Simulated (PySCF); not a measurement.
## GaNH6: excited-state calculation

The run: excited-state calculation of GaNH6 (Ga(NH3)H3). Method and program: TDA (r2SCAN)/pc-1, RKS (PySCF 2.14.0).

The geometry comes from this level: GFN2-xTB.

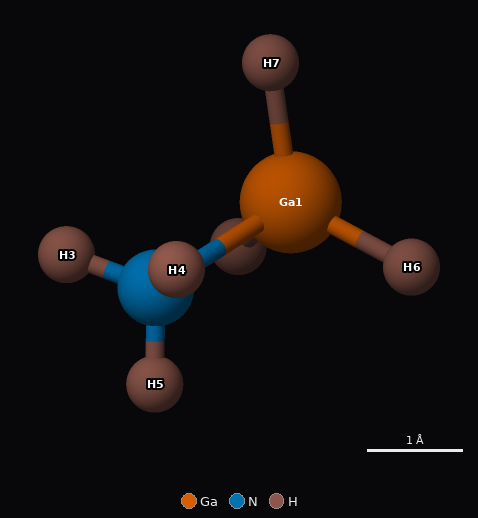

Figure 1. The structure (ball-and-stick view, seen at a tilt; atoms are numbered from 1 in the order of the input). Sticks mark near contacts. Bond lengths as drawn: Ga–H 1.53 Å, Ga–N 2.12 Å and H–N 1.02 Å.

**Input file (run.py)**
```python
# Ga(NH3)H3
from pyscf import gto, dft, tdscf

mol = gto.M(
    atom=[
    ('Ga', (-0.002640, 0.004230, -1.101770)),
    ('N', (0.001700, -0.003350, 1.015520)),
    ('H', (-0.949110, 0.025710, 1.384890)),
    ('H', (0.505890, 0.803820, 1.383800)),
    ('H', (0.452430, -0.845160, 1.375310)),
    ('H', (1.507420, -0.023600, -1.354800)),
    ('H', (-0.733360, 1.327550, -1.347660)),
    ('H', (-0.782330, -1.289210, -1.355290)),
],
    basis='pc-1',
    charge=0,
    max_memory=1860,
    verbose=4,
)

myscf = dft.RKS(mol, xc='r2scan')
myscf.grids.level = 4
myscf.conv_tol = 1e-10
myscf.kernel()
if not myscf.converged:
    myscf = myscf.newton().run(myscf.mo_coeff, myscf.mo_occ)

e_tot = myscf.e_tot
print(f'total energy: {e_tot:.8f} hartree')

td = tdscf.TDA(myscf)
td.nstates = 3
td.kernel()
td.analyze()
roots = td.e * 27.211386
osc = td.oscillator_strength()
print('state   eV      nm      f')
for i, (w, f) in enumerate(zip(roots, osc), 1):
    print('%3d %9.4f %8.1f %9.5f' % (i, w, 1239.842 / w, f))
```

Run as:
```bash
OMP_NUM_THREADS=1 python run.py
```

**Log**
```
PySCF version 2.14.0

[INPUT] num. atoms = 8
[INPUT] num. electrons = 44
[INPUT] charge = 0
[INPUT] spin (= nelec alpha-beta = 2S) = 0
[INPUT] symmetry False subgroup None
[INPUT] Mole.unit = angstrom
[INPUT] Symbol           X                Y                Z      unit          X                Y                Z       unit  Magmom
[INPUT]  1 Ga    -0.002640000000   0.004230000000  -1.101770000000 AA   -0.004988876969   0.007993541507  -2.082043552262 Bohr   0.0
[INPUT]  2 N      0.001700000000  -0.003350000000   1.015520000000 AA    0.003212534412  -0.006330582517   1.919054674018 Bohr   0.0
[INPUT]  3 H     -0.949110000000   0.025710000000   1.384890000000 AA   -1.793557962086   0.048584858663   2.617062812649 Bohr   0.0
[INPUT]  4 H      0.505890000000   0.803820000000   1.383800000000 AA    0.955993549156   1.518999653448   2.615003011173 Bohr   0.0
[INPUT]  5 H      0.452430000000  -0.845160000000   1.375310000000 AA    0.854968790537  -1.597120931437   2.598959236376 Bohr   0.0
[INPUT]  6 H      1.507420000000  -0.023600000000  -1.354800000000 AA    2.848610954692  -0.044597536540  -2.560200953561 Bohr   0.0
[INPUT]  7 H     -0.733360000000   1.327550000000  -1.347660000000 AA   -1.385849550711   2.508705916666  -2.546708309031 Bohr   0.0
[INPUT]  8 H     -0.782330000000  -1.289210000000  -1.355290000000 AA   -1.478389439031  -2.436253817051  -2.561126919362 Bohr   0.0

nuclear repulsion = 122.766237106313
number of shells = 18
number of NR pGTOs = 143
number of NR cGTOs = 71
basis = pc-1
ecp = {}

******** <class 'pyscf.dft.rks.RKS'> ********
method = RKS
initial guess = minao
damping factor = 0
level_shift factor = 0
DIIS = <class 'pyscf.scf.diis.CDIIS'>
diis_start_cycle = 1
diis_space = 8
diis_damp = 0
SCF conv_tol = 1e-10
SCF conv_tol_grad = None
SCF max_cycles = 50
direct_scf = True
direct_scf_tol = 1e-13
XC library pyscf.dft.libxc version 7.0.0
    S. Lehtola, C. Steigemann, M. J.T. Oliveira, and M. A.L. Marques.,  SoftwareX 7, 1–5 (2018)
XC functionals = r2scan
    J. W. Furness, A. D. Kaplan, J. Ning, J. P. Perdew, and J. Sun.,  J. Phys. Chem. Lett. 11, 8208-8215 (2020)
    J. W. Furness, A. D. Kaplan, J. Ning, J. P. Perdew, and J. Sun.,  J. Phys. Chem. Lett. 11, 9248-9248 (2020)
    J. W. Furness, A. D. Kaplan, J. Ning, J. P. Perdew, and J. Sun.,  J. Phys. Chem. Lett. 11, 8208-8215 (2020)
    J. W. Furness, A. D. Kaplan, J. Ning, J. P. Perdew, and J. Sun.,  J. Phys. Chem. Lett. 11, 9248-9248 (2020)
radial grids:
    Treutler-Ahlrichs [JCP 102, 346 (1995); DOI:10.1063/1.469408] (M4) radial grids

becke partition: Becke, JCP 88, 2547 (1988); DOI:10.1063/1.454033
pruning grids: <function nwchem_prune>
grids dens level: 4
symmetrized grids: False
atomic radii adjust function: <function treutler_atomic_radii_adjust>
small_rho_cutoff = 0
Set gradient conv threshold to 1e-05
Initial guess from minao.
tot grids = 152504
init E= -1982.41613783138
  HOMO = -0.32218382098623  LUMO = -0.0406665370062953  gap/eV = 7.66048
cycle= 1 E= -1983.04405342403  delta_E= -0.628  |g|= 0.311  |ddm|= 2.11
  HOMO = -0.214438540080092  LUMO = -0.0010140628593982  gap/eV = 5.80758
cycle= 2 E= -1983.05128669508  delta_E= -0.00723  |g|= 0.301  |ddm|= 0.542
  HOMO = -0.231120007693927  LUMO = -0.012137163777707  gap/eV = 5.95883
cycle= 3 E= -1983.06906566883  delta_E= -0.0178  |g|= 0.0863  |ddm|= 0.252
  HOMO = -0.239480768406971  LUMO = -0.00797391279477999  gap/eV = 6.29962
cycle= 4 E= -1983.07088479135  delta_E= -0.00182  |g|= 0.00748  |ddm|= 0.0765
  HOMO = -0.241340715801758  LUMO = -0.00871205223311344  gap/eV = 6.33015
cycle= 5 E= -1983.07090043237  delta_E= -1.56e-05  |g|= 0.00224  |ddm|= 0.0113
  HOMO = -0.240968576141122  LUMO = -0.00862843144634162  gap/eV = 6.32230
cycle= 6 E= -1983.07090192029  delta_E= -1.49e-06  |g|= 0.000236  |ddm|= 0.00305
  HOMO = -0.240962820996055  LUMO = -0.00860144141515296  gap/eV = 6.32288
cycle= 7 E= -1983.07090194183  delta_E= -2.15e-08  |g|= 3.36e-05  |ddm|= 0.000349
  HOMO = -0.240962743425616  LUMO = -0.00860298927398517  gap/eV = 6.32283
cycle= 8 E= -1983.07090194227  delta_E= -4.47e-10  |g|= 7.87e-06  |ddm|= 5e-05
  HOMO = -0.24096413049977  LUMO = -0.00860296803664484  gap/eV = 6.32287
cycle= 9 E= -1983.07090194229  delta_E= -1.96e-11  |g|= 4.9e-07  |ddm|= 1.07e-05
  HOMO = -0.240964013592818  LUMO = -0.00860287533998072  gap/eV = 6.32287
Extra cycle  E= -1983.07090194228  delta_E= 1.41e-11  |g|= 5.78e-07  |ddm|= 8.09e-07
converged SCF energy = -1983.07090194228
total energy: -1983.07090194 hartree

******** <class 'pyscf.tdscf.rks.TDA'> for <class 'pyscf.dft.rks.RKS'> ********
nstates = 3 singlet
deg_eia_thresh = 1.000e-03
wfnsym = None
conv_tol = 1e-05
eigh lindep = 1e-12
eigh level_shift = 0
eigh max_cycle = 100

Excitation energies (eV)
[6.32100502 6.32230776 8.37362487]

** Singlet excitation energies and oscillator strengths **
      22 -> 23       -0.70670
      21 -> 23        0.70670
      21 -> 24        0.14491
      22 -> 24       -0.67170

** Transition electric dipole moments (AU) **
state          X           Y           Z        Dip. S.      Osc.
  1         0.1743      0.0010      0.0001      0.0304      0.0047
  2         0.0013     -0.1744     -0.0001      0.0304      0.0047
  3         0.0494     -0.0112      0.0002      0.0026      0.0005

** Transition velocity dipole moments (imaginary part, AU) **
state          X           Y           Z        Dip. S.      Osc.
  1         0.0158      0.0000      0.0000      0.0002      0.0007
  2         0.0001     -0.0158      0.0000      0.0002      0.0007
  3         0.0300     -0.0066     -0.0001      0.0009      0.0020

** Transition magnetic dipole moments (imaginary part, AU) **
state          X           Y           Z
  1        -0.0063      1.0628      0.0035
  2         1.0627      0.0063     -0.0017
  3        -0.1355     -0.6170     -0.0006
state   eV      nm      f
  1    6.3210    196.1   0.00470
  2    6.3223    196.1   0.00471
  3    8.3736    148.1   0.00053
```

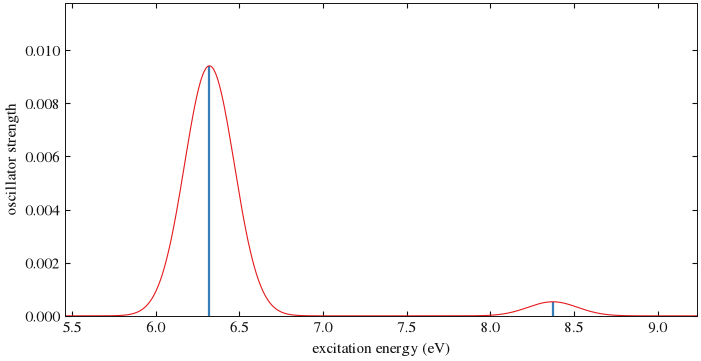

Figure 2. Computed excitations as sticks (degenerate states added up, dark ones marked on the axis), with a Gaussian envelope of 0.35 eV full width at half maximum, scaled to the tallest. Of the 3 states the lowest lies at 6.32 eV (f = 0.005); the strongest line is at 6.32 eV, or 196 nm (f = 0.009, summed over 2 states that lie within 0.004 eV).

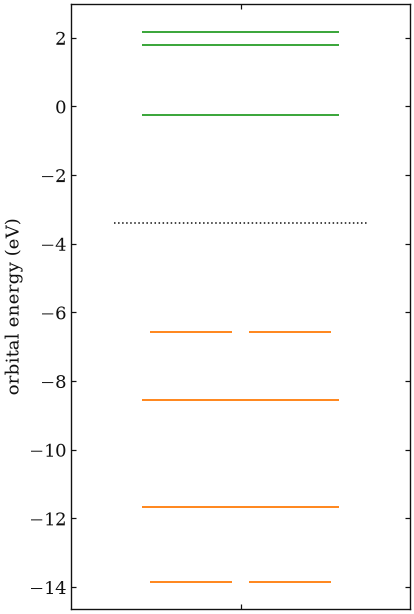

Figure 3. Orbital energies near the frontier; the dotted line parts filled from empty levels, and levels within 0.02 eV of each other stand side by side. Highest filled −6.56 eV, lowest empty −0.23 eV, 6.33 eV apart.

**Summary**

```csv
quantity,value
outcome,converged
total energy,−1983.070902 hartree
basis functions,71
HOMO,−6.56 eV
LUMO,−0.23 eV
dipole moment,5.33 D
lowest excitation,6.32 eV
hardware,"1 thread of Arm Neoverse V2, 24 GiB of memory available, shared host"
wall time,2.7 min
peak memory,0.63 GiB
```
